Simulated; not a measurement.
## P (Cmce, 4 atoms in the cell): mode 9 B2g against volume, fitted and tested on a withheld row

System: P (Cmce, 4 atoms in the cell), 4 P in the cell. From the study “P (Cmce, 4 atoms in the cell): zone-centre modes under pressure”.

Method: DFT PBEsol+D3(BJ), scalar-relativistic, plane waves, PAW; PAW set soft_1. Settings shared by all rows: cutoff 420 eV. These are harmonic frequencies at zero temperature: anharmonic shifts, linewidths and thermal expansion are left out. The PAW files were made for PBE; the program adapts parts of them to the functional of the run, but their partial waves stay those of PBE, an approximation that was not tested in this session. Only the zone centre was solved, so an instability at another wavevector cannot show here.

Each mode is tracked from rest by its pattern, and modes that stay within 0.3 cm⁻¹ of each other stand once; shape and atoms are relaxed in each cell where symmetry leaves them free; all runs use 12×12×12 k points and Methfessel-Paxton smearing of 0.2 eV.

Results; the value marked ? is withheld:

```csv
volume (Å³/atom),mode 9 B2g (cm⁻¹)
14.261,359.73
14.578,365.48
14.895,370.96
15.212,376.63
15.529,381.74
15.687,384.06
15.846,386.66
16.163,391.73
16.48,?
16.796,406.17
```

Choose a law, fit it, and give the withheld mode 9 B2g (volume = 16.48 Å³/atom).

**Law.** A mode obeys ln ω = const − γ ln V where its Grüneisen parameter γ is constant; over this range γ drifts, so a cubic in u = ln(V/15.687) is fitted. In symbols, ln ω = c0 + c1 u + c2 u² + c3 u³, with mode 9 B2g in cm⁻¹.

**Fit.** Least squares on 9 rows gives c0 = 5.95049, c1 = 0.67093, c2 = 1.1823 and c3 = 14.3801.

```
volume (Å³/atom)    ln ω  computed      fit  computed − fit
          14.261  5.8854    359.73  359.545           0.185
          14.578  5.9012    365.48  365.763          -0.283
          14.895  5.9161    370.96  371.261          -0.301
          15.212  5.9313    376.63  376.365           0.265
          15.529  5.9447    381.74  381.383           0.357
          15.687  5.9508    384.06  383.941           0.119
          15.846  5.9575    386.66  386.600           0.060
          16.163  5.9706    391.73  392.284          -0.554
          16.796  6.0068    406.17  406.027           0.143
```

At u = 0 the slope gives γ = −c1 = -0.671, and γ changes by −2 c2 = -2.36 per unit of ln V.

**Prediction.** At volume = 16.48 Å³/atom, the fit gives ln ω = 5.9882, so the law predicts 398.687 cm⁻¹. The computed value is 397.95 cm⁻¹, 0.737 below the prediction (0.2 % of it). The row lies between fitted rows, so this is an interpolation.

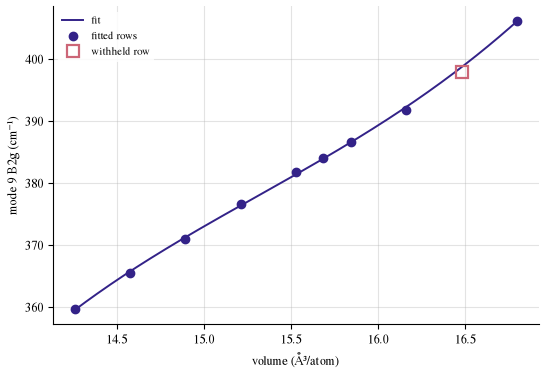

The rows, the fitted law and the withheld row.

Measured cost of this study's runs, whether or not they are used above (PBEsol+D3(BJ), P, 4 atoms, cutoff 420 eV), all on 4 threads of Intel Xeon Platinum 8488C (Sapphire Rapids), shared host:

| run | k-mesh | runs | wall time |
| --- | --- | --- | --- |
| cell relaxation | 12×12×8 | 1 | 24 s |
| cell relaxation | 12×12×10 | 1 | 15 s |
| cell relaxation | 12×12×12 | 10 | 13 to 24 s each |
| DFPT phonons | 12×12×12 | 10 | 25 to 30 s each |

[Logs are printed without paths, hosts, clocks, repeated set-up lines and the standing remarks that a program may print on its own settings, such as how far it seeks lower states.]

[Hosts, paths, dates, database ids (printed as entryN), source tags and the programs' standing remarks are cut or masked in the printed files.]
